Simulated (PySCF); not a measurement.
# A series of single points on Cu

System: Cu (Fm-3m, 1 atom in the cell).
Method: Kohn-Sham DFT of a periodic cell in Gaussian orbitals, PBEsol, DZVP-MOLOPT-SR/GTH-PBE, no spin polarisation (PySCF 2.14.0).

The 7 runs differ only in the geometry, by an even scaling of the cell at fixed fractional positions. The structure derives from an entry of the Crystallography Open Database.

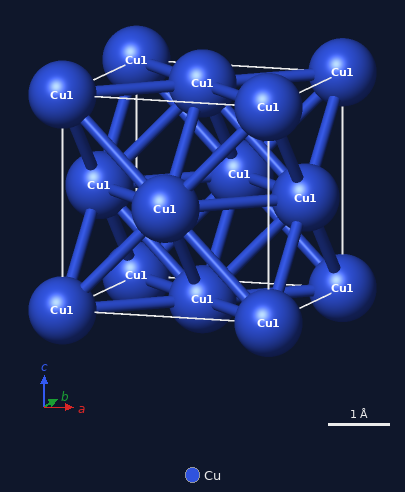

Figure 1. The structure of run 4 (ball-and-stick view of the cell 4 times as large as that of the calculation, set on its symmetry axes, seen slightly off an axis; atoms are numbered from 1 in the order of the input). An atom can appear more than once, as a periodic image.

### Input of run 4
```python
import json
import numpy as np
from pyscf.pbc import gto, scf, dft, df

cell = gto.Cell()
cell.basis = 'DZVP-MOLOPT-SR-GTH-q11'
cell.pseudo = 'GTH-PBE-q11'
cell.fromfile('Cu.cif')
cell.ke_cutoff = 174  # hartree
cell.exp_to_discard = 0.02
cell.precision = 1e-08
cell.space_group_symmetry = True
cell.symmorphic = False
cell.max_memory = 5880  # MB
cell.verbose = 4
cell.build()

res = {}
kpts = cell.make_kpts([2, 2, 2], space_group_symmetry=True, time_reversal_symmetry=True)
cell.space_group_symmetry = False  # the mesh holds the operations; no search on the supercells of the integral code
mf = dft.KRKS(cell, kpts, xc='pbesol')
mf = mf.multigrid_numint()
mf = mf.smearing(sigma=0.00183747, method='fermi')  # hartree
mf.conv_tol = 1e-07
mf.max_cycle = 60

mf.kernel()
res.update(converged=bool(mf.converged), e_tot=mf.e_tot, nelec=cell.nelectron, nao=cell.nao, mesh=list(map(int, cell.mesh)), a=cell.lattice_vectors().tolist(), coords=cell.atom_coords().tolist(),
           mo_energy=[np.real(x).tolist() for x in mf.mo_energy], mo_occ=[np.real(x).tolist() for x in mf.mo_occ])
res.update(e_free=mf.e_free, e_zero=mf.e_zero)
res.update(kpts=kpts.kpts_scaled_ibz.tolist(), weights=kpts.weights_ibz.tolist())
res['parts'] = {k: float(np.real(v)) for k, v in mf.scf_summary.items() if np.isscalar(v)}
json.dump(res, open('results.json', 'w'))
if not mf.converged:
    raise SystemExit('SCF not converged')

print('levels (eV)')
for i, kp in enumerate(res['kpts'][:40]):
    print('k %7.4f %7.4f %7.4f  ' % tuple(kp), ' '.join('%.3f' % (x * 27.211386) for x in res['mo_energy'][i][:11]))

mf = mf.to_khf()  # unfold to the whole mesh
kpts = mf.kpts
# Mulliken populations
dm, s = np.asarray(mf.make_rdm1()), np.asarray(mf.get_ovlp())
sites = cell.aoslice_by_atom()[:, 2:]
tot = np.einsum('kij,kji->i', dm, s).real / len(kpts)
res['mulliken'] = [cell.atom_charge(i) - tot[a0:a1].sum() for i, (a0, a1) in enumerate(sites)]
print('Mulliken charges', np.round(res['mulliken'], 5))
res['done'] = True
json.dump(res, open('results.json', 'w'))
```

### File Cu.cif of run 4
```
data_Cu
_cell_length_a 2.55619101
_cell_length_b 2.55619101
_cell_length_c 2.55619101
_cell_angle_alpha 60.00000000
_cell_angle_beta 60.00000000
_cell_angle_gamma 60.00000000
_space_group_name_H-M_alt 'P1'
_space_group_name_Hall 'P 1'
_space_group_IT_number 1
loop_
_space_group_symop_operation_xyz
'x,y,z'
loop_
_atom_site_label
_atom_site_type_symbol
_atom_site_symmetry_multiplicity
_atom_site_Wyckoff_symbol
_atom_site_fract_x
_atom_site_fract_y
_atom_site_fract_z
_atom_site_occupancy
Cu1 Cu 1 a 0.0000000000 0.0000000000 0.0000000000 1
```

Command:
```bash
OMP_NUM_THREADS=4 python -u run.py > log
```

Lattice vectors (Å) and fractional positions of run 4:
```
   0.000000    1.807500    1.807500
   1.807500    0.000000    1.807500
   1.807500    1.807500    0.000000
Cu  0.000000  0.000000  0.000000
```

Run 6 has the same physical settings and fractional positions; its lattice vectors (Å) are:
```
   0.000000    1.831286    1.831286
   1.831286    0.000000    1.831286
   1.831286    1.831286    0.000000
```

### Results, with one run withheld

```csv
run,volume per atom (Å³),"free energy per atom, from the lowest run given (meV)"
1,11.102,200.42
2,11.338,152.07
3,11.574,110.56
4,11.810,75.19
5,12.047,45.33
6,12.283,?
7,12.519,0.00
```

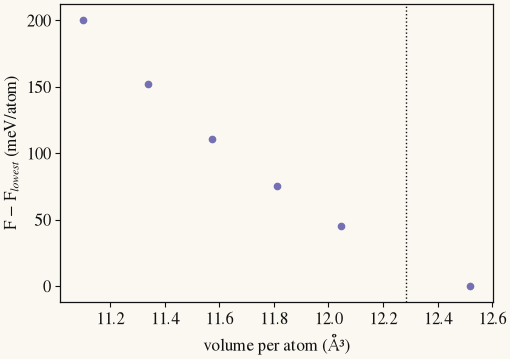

Figure 2. Free energy per atom of the runs given; the dotted line marks run 6.

Fit the runs given and predict run 6.

A cubic polynomial in V^(−2/3) (the Birch–Murnaghan form), fitted to the 6 runs given, misses them by at most 0.04 meV per atom. With x = V^(−2/3) − 0.19385 Å⁻², it reads F = 88.52 + 13330 x + 3.3859e+05 x² + 1.0724e+06 x³ (meV per atom). At run 6 it gives 20.44 meV per atom, and the run itself gives 20.43. The fit has no minimum inside this range.

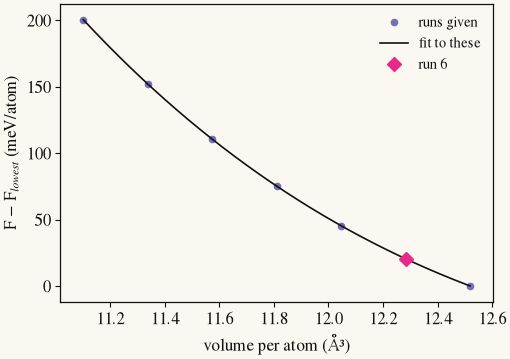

Figure 3. The fit and the withheld run.

### Output, shortened to warnings, some set-up lines, iterations and results (run 6)
```
k-points in IBZ                         weights
[...]
cycle= 1 E= -47.9036540352159  delta_E= 0.192  |g|= 0.375  |ddm|= 2.48
cycle= 2 E= -47.8085736838815  delta_E= 0.0951  |g|= 0.791  |ddm|= 2.63
cycle= 3 E= -47.9304057962279  delta_E= -0.122  |g|= 0.13  |ddm|= 1.83
cycle= 4 E= -47.9325992976139  delta_E= -0.00219  |g|= 0.0574  |ddm|= 0.331
cycle= 5 E= -47.9330325648181  delta_E= -0.000433  |g|= 0.0585  |ddm|= 0.217
cycle= 6 E= -47.9333550417034  delta_E= -0.000322  |g|= 0.0431  |ddm|= 0.027
cycle= 7 E= -47.9334966975691  delta_E= -0.000142  |g|= 0.0197  |ddm|= 0.118
cycle= 8 E= -47.9336351946642  delta_E= -0.000138  |g|= 0.00646  |ddm|= 0.0261
cycle= 9 E= -47.9336710856827  delta_E= -3.59e-05  |g|= 0.000554  |ddm|= 0.0136
cycle= 10 E= -47.9336691665908  delta_E= 1.92e-06  |g|= 3.27e-06  |ddm|= 0.00108
cycle= 11 E= -47.9336691758562  delta_E= -9.27e-09  |g|= 6.9e-07  |ddm|= 5e-06
    sigma = 0.00183747  Optimized mu = 0.412487978327  entropy = 0.753335971904
nelec by numeric integration = 11.000000000000034
    Total E(T) = -47.9336692053557  Free energy = -47.935053437604  E0 = -47.9343613214798
Extra cycle  E= -47.9336692053557  delta_E= -2.95e-08  |g|= 7.55e-06  |ddm|= 1.59e-05
converged SCF energy = -47.9336692053557
levels (eV)
k  0.0000  0.0000  0.0000   2.954 9.537 9.537 9.538 10.342 10.342 37.987 37.987 37.987 39.168 43.771
k  0.5000  0.5000  0.0000   7.666 8.161 10.886 11.059 11.059 13.585 19.287 25.152 25.152 31.755 35.103
k  0.5000  0.5000  0.5000   7.424 9.498 9.498 10.912 10.912 11.153 15.912 33.939 33.939 38.746 41.454
Mulliken charges [-0.]
```

Notes: Points of doubt noted for this run: coarse mesh. The k-point mesh is coarse for a cell of this size, so the results may not be converged.

Time and hardware: 7 timed runs behind this took 37 to 83 s of wall time each (median 56 s), on 4 threads of Arm Neoverse V2. The hosts were shared with other jobs.
